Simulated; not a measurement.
Single-point calculation of MgCu$_{2}$

MgCu$_{2}$ (Fd-3m, 6 atoms in the cell), computed with DFT PBE, scalar-relativistic, plane waves, PAW, no spin polarisation.

The structure derives from an entry of the Crystallography Open Database. Figures and captions count atoms from 1; the log counts them from 0 in places.

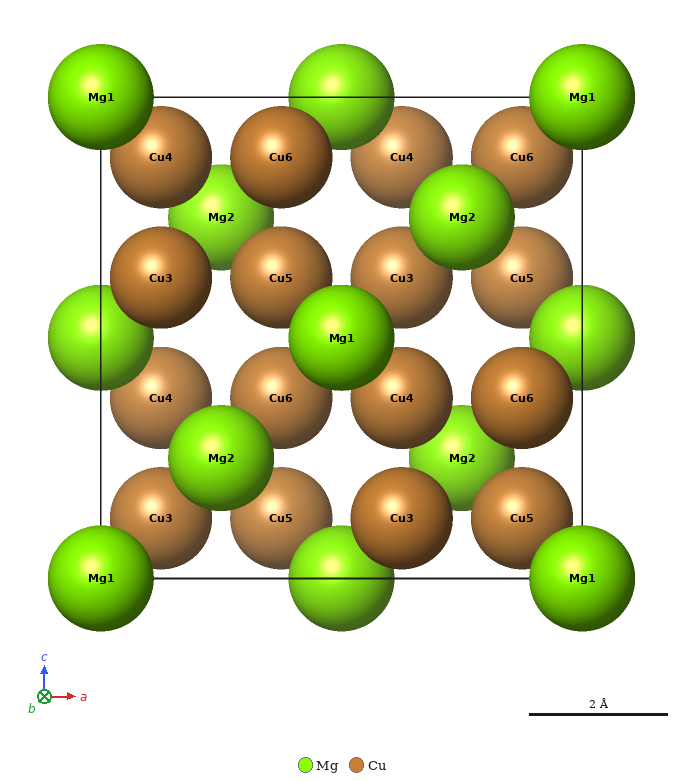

**Figure 1.** The structure as given in the input (spheres-only view of the cell 4 times as large as that of the calculation, set on its symmetry axes, along the b axis; atoms are numbered from 1 in the order of the input).

### Results in brief

```json
{"quantity": "outcome", "value": "converged"}
{"quantity": "space group (tolerance 0.01 Å)", "value": "Fd-3m (227)"}
{"quantity": "electrons treated", "value": "96"}
{"quantity": "free energy", "value": "−30348.9298 eV"}
{"quantity": "Fermi energy", "value": "12.135 eV"}
{"quantity": "gap on the k-point mesh", "value": "none (metallic)"}
{"quantity": "pressure", "value": "1.78 GPa"}
{"quantity": "largest force (length of the vector)", "value": "under 0.001 eV/Å"}
{"quantity": "hardware", "value": "2 threads of Arm Neoverse V2, 112 GiB of memory available, shared host"}
{"quantity": "wall time", "value": "1.4 s (CPU time 2.6 s)"}
{"quantity": "peak memory", "value": "0.36 GiB"}
```

### The input
```yaml
crystal:
  lattice:
    - [0.0, 3.5105, 3.5105]
    - [3.5105, 0.0, 3.5105]
    - [3.5105, 3.5105, 0.0]
  atoms:
    - { symbol: Mg, position: [0.0, 0.0, 0.0] }
    - { symbol: Mg, position: [0.25, 0.25, 0.25] }
    - { symbol: Cu, position: [0.625, 0.625, 0.625] }
    - { symbol: Cu, position: [0.125, 0.625, 0.625] }
    - { symbol: Cu, position: [0.625, 0.625, 0.125] }
    - { symbol: Cu, position: [0.625, 0.125, 0.625] }
basis:
  ecutwfc: 420
kpoints:
  mp_grid: { grid: [4, 4, 4] }
hamiltonian:
  xc: pbe
scf:
  occupations: { method: gaussian, width: 0.1 }
output:
  forces: true
  stress: true
  eigenvalues: true
```

Run as:
```bash
dft run input.yaml --threads 2 --pin off --max-ram 5120MiB --backend cpu --events-out ev --progress --plain --runs-dir out
```

### Output
```
Engine: dft, aarch64-unknown-linux-gnu
Pseudopotentials: kind: paw
Pseudopotential: Mg, paw, valence charge 10, recommended cutoff 420 eV (normal), Mg.paw
Pseudopotential: Cu, paw, valence charge 19, recommended cutoff 420 eV (normal), Cu.paw
Functional definition: PBE
  parameter kappa = 0.804
  parameter beta = 0.06672455060314922
  exchange = pbe_x(kappa = kappa, mu = beta*pi^2/3)
  correlation = pbe_c(beta = beta)
Crystal: 6 atoms, lattice volume = 86.524 Å³
Basis set: ecut = 420 eV, 1687 PW (Γ), exchange–correlation on 72×72×72 points (8 copies of the dense FFT grid, shifted against one another)
Bands: 58, of which v1, the nominal top of the filled ones, is band 48 counted from 1 (47 counted from 0)
Symmetry: 48 space group operations
Space group: Fd-3m (ITA 227), of the structure as read, at distance tolerance 4.4e-5 Å
k-points: 8 of 64
Non-local potential: Mg, projectors of the file, l = 0: 3, l = 1: 2, l = 2: 1
Non-local potential: Cu, projectors of the file, l = 0: 3, l = 1: 2, l = 2: 3, l = 3: 1
PAW form: soft (Blöchl's): semilocal exchange-correlation on the pseudo side does not see the compensation charge
PAW one-centre angular grid: Mg, 110 points (default); XC on 64 Gauss nodes
PAW one-centre angular grid: Cu, 590 points (default); XC on 64 Gauss nodes
Initial density: superposition of atomic densities (neutral atoms: chi_scale 0, normalization atom), corrected by the library's trained network
Initial wavefunctions: pseudopotential atomic-orbital guess
Functional: x = pbe(κ = 0.804, μ = 0.2195149727645171), c = pbe(β = 0.06672455060314922)
SCF iter   1: F=—  HF=-30348.933297 eV  |F-HF|=—  |Δ(HF+E_count)|=         —  Δρ=6.60e-3  dr2=2.33e-2  ethr=1.77e-3  ⟨swp⟩=6.6  Hψ=1632  notcnv=0  defer=8
preconditioner: auto → Kerker (q_TF=auto, 2.776 Å⁻¹)  [metal: Δε(μ)=0.053 eV  Ē_g=8.372 eV  σ=0.100 eV  W_gap=0.28  n_scr=26 (ndim 8)  ℏωp=27.7 eV  f_vac=0.000  D(μ)=2.16/eV (n_scr^D=14)]
SCF iter   2: F=—  HF=-30348.930373 eV  |F-HF|=—  |Δ(HF+E_count)|=   2.92e-3  Δρ=1.19e-3  dr2=9.94e-4  ethr=2.43e-5  ⟨swp⟩=2.1  Hψ=698  notcnv=0  defer=10
SCF iter   3: F=—  HF=-30348.929954 eV  |F-HF|=—  |Δ(HF+E_count)|=   4.18e-4  Δρ=1.07e-3  dr2=8.28e-4  ethr=1.04e-6  ⟨swp⟩=2.0  Hψ=654  notcnv=0  defer=10
SCF iter   4: F=—  HF=-30348.929772 eV  |F-HF|=—  |Δ(HF+E_count)|=   1.83e-4  Δρ=1.66e-4  dr2=1.49e-5  ethr=8.63e-7  ⟨swp⟩=2.0  Hψ=515  notcnv=0  defer=10
SCF iter   5: F=—  HF=-30348.929829 eV  |F-HF|=—  |Δ(HF+E_count)|=   5.76e-5  Δρ=4.73e-5  dr2=1.48e-6  ethr=1.55e-8  ⟨swp⟩=2.0  Hψ=818  notcnv=0  defer=10
SCF iter   6: F=—  HF=-30348.929829 eV  |F-HF|=—  |Δ(HF+E_count)|=   1.96e-7  Δρ=9.98e-6  dr2=7.97e-8  ethr=1.04e-10  ⟨swp⟩=6.8  Hψ=2159  notcnv=0
SCF iter   7: F=-30348.929829 eV  HF=-30348.929829 eV  |F-HF|=4.29e-10  |Δ(HF+E_count)|=   3.56e-9  Δρ=2.16e-6  dr2=4.20e-9  ethr=8.30e-11  ⟨swp⟩=3.4  Hψ=1351  notcnv=0
SCF 1 converged in 7 iterations: F = -30348.929829 eV  dr2 = 4.20e-9
  greatest PAW one-centre occupation: 1.000 electrons in one spin orbital (limit 2), on the Cu atom at site 4 (counted from 0), in its partial waves of l = 0
```

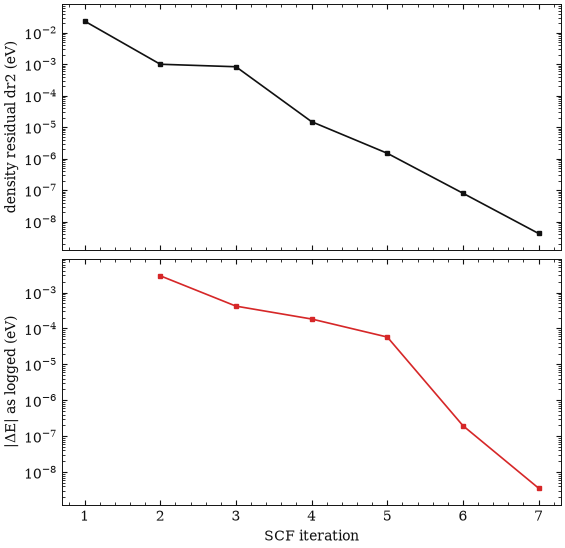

**Figure 2.** Convergence of the self-consistent field: density residual dr2 and size of the energy change against the SCF iteration. The residual falls at every step.

```
SCF converged after 7 iterations
Free energy (F): -30348.929829 eV
Harris-Foulkes:  -30348.929829 eV  (|F-HF|=4.29e-10)
Internal energy: -30348.917107 eV  (E = F + TS)
E sigma→0 (E₀):  -30348.923468 eV
Entropy (-TS):   -0.012723 eV (-2.120 meV/atom)
Fermi energy:    12.134519 eV
--- Per-component energies (eV) ---
  E_band       = -2365.358677
  E_kinetic    = 1352.452577
  E_local      = -22363.125460  (includes V_loc(G=0)·N_el)
  E_nonlocal   = 1744.992024
  E_hartree    = 9647.446020
  E_xc         = -416.922146
  E_vxc        = -538.001396  (∫ρ·V_xc dr)
  E_paw        = -7232.502078  (= ΣΔE_a)
  E_vpaw       = -1856.569596  (= ΣTr[D̂ρ^β])
  E_aug_tail   = 0.001223  (compensation charges beyond the density's cutoff)
  E_ewald      = -13081.259267
  E_smearing   = -0.012723  (= −TS)
  E_closure    = -0.000000  (closes the sum)
  Σ components = -30348.929829   (vs F -30348.929829, Δ=0.00e0)
--- Forces (eV/Å), atoms counted from 1 ---
  atom   1  Mg    -0.00000000     0.00000000    -0.00000000
  atom   2  Mg     0.00000000     0.00000000     0.00000000
  atom   3  Cu     0.00000000    -0.00000000     0.00000000
  atom   4  Cu     0.00000000    -0.00000000     0.00000000
  atom   5  Cu     0.00000000    -0.00000000    -0.00000000
  atom   6  Cu     0.00000000    -0.00000000     0.00000000
  max |Σ_I F_I| component: 9.51e-28 eV/Å
--- Stress (GPa, compression-positive) ---
        1.779265       0.000000       0.000000
        0.000000       1.779265      -0.000000
        0.000000      -0.000000       1.779265
  P = ⅓ Tr σ = 1.7793 GPa (17.793 kbar)
--- Band table (eV; the first three rows and the last of 8) ---
  k-point 0: bands = ["-100.4325", "-100.4189", "-100.4189", "-100.4189", "-63.3683", "-63.3644", "-57.8651", "-57.8242", "-57.8242", "-57.8242", "-57.8126", "-57.8126", "-57.7703", "-57.7703", "-57.7703", "-57.7392", "-57.7392", "-57.7392", "-30.1289", "-30.1289", "-30.1289", "-30.1133", "-30.1133", "-30.1133", "3.6260", "7.3178", "8.0415", "8.0415", "8.0415", "8.3816", "8.3816", "8.3816", "8.6416", "8.6416", "9.9207", "9.9207", "9.9207", "10.0094", "10.0094", "10.0332", "10.0332", "10.0332", "10.7543", "10.7543", "10.7543", "12.1076", "12.3232", "12.3232", "12.3232", "15.1002", "15.1002", "15.1369", "15.1369", "15.1369", "16.2014", "18.3014", "18.3727", "18.3727"]
  k-point 1: bands = ["-100.4312", "-100.4203", "-100.4188", "-100.4188", "-63.3679", "-63.3648", "-57.8547", "-57.8204", "-57.8204", "-57.8194", "-57.8087", "-57.8087", "-57.7761", "-57.7761", "-57.7703", "-57.7546", "-57.7411", "-57.7411", "-30.1296", "-30.1296", "-30.1284", "-30.1139", "-30.1126", "-30.1126", "4.2007", "7.4102", "8.0029", "8.1688", "8.1733", "8.1733", "8.5668", "8.5668", "8.7473", "8.7473", "9.5600", "9.6544", "9.6544", "9.8727", "9.8727", "9.9101", "10.0034", "10.0034", "10.0143", "10.2819", "10.2819", "10.7542", "12.1847", "12.6233", "12.6233", "14.1558", "14.1558", "15.6942", "16.1585", "16.1585", "17.5067", "19.3438", "20.5157", "20.5157"]
  k-point 2: bands = ["-100.4292", "-100.4223", "-100.4188", "-100.4188", "-63.3673", "-63.3654", "-57.8453", "-57.8184", "-57.8184", "-57.8004", "-57.7950", "-57.7950", "-57.7903", "-57.7903", "-57.7831", "-57.7703", "-57.7427", "-57.7427", "-30.1303", "-30.1303", "-30.1280", "-30.1144", "-30.1119", "-30.1119", "5.4693", "6.3321", "7.8940", "8.3244", "8.3244", "8.3280", "8.8666", "8.8666", "8.9603", "9.0641", "9.0641", "9.1000", "9.2465", "9.2465", "9.4176", "9.4176", "9.8996", "9.9922", "9.9922", "10.0514", "10.0514", "10.7542", "12.1798", "12.6334", "12.6334", "13.7810", "13.7810", "15.3010", "18.0216", "18.0216", "19.9572", "19.9875", "19.9875", "20.1015"]
  k-point 7: bands = ["-100.4257", "-100.4257", "-100.4188", "-100.4188", "-63.3663", "-63.3663", "-57.8217", "-57.8217", "-57.8115", "-57.8115", "-57.7941", "-57.7941", "-57.7924", "-57.7924", "-57.7769", "-57.7769", "-57.7493", "-57.7493", "-30.1318", "-30.1318", "-30.1212", "-30.1212", "-30.1105", "-30.1105", "6.7934", "6.7934", "7.4991", "7.4991", "8.6349", "8.6349", "8.6581", "8.6581", "8.7426", "8.7426", "9.1241", "9.1241", "9.1659", "9.1659", "9.4936", "9.4936", "9.7411", "9.7411", "9.8778", "9.8778", "10.2402", "10.2402", "10.6224", "10.6224", "14.2160", "14.2160", "15.5451", "15.5451", "19.9872", "19.9872", "20.5626", "20.5626", "20.8583", "20.8583"]
```
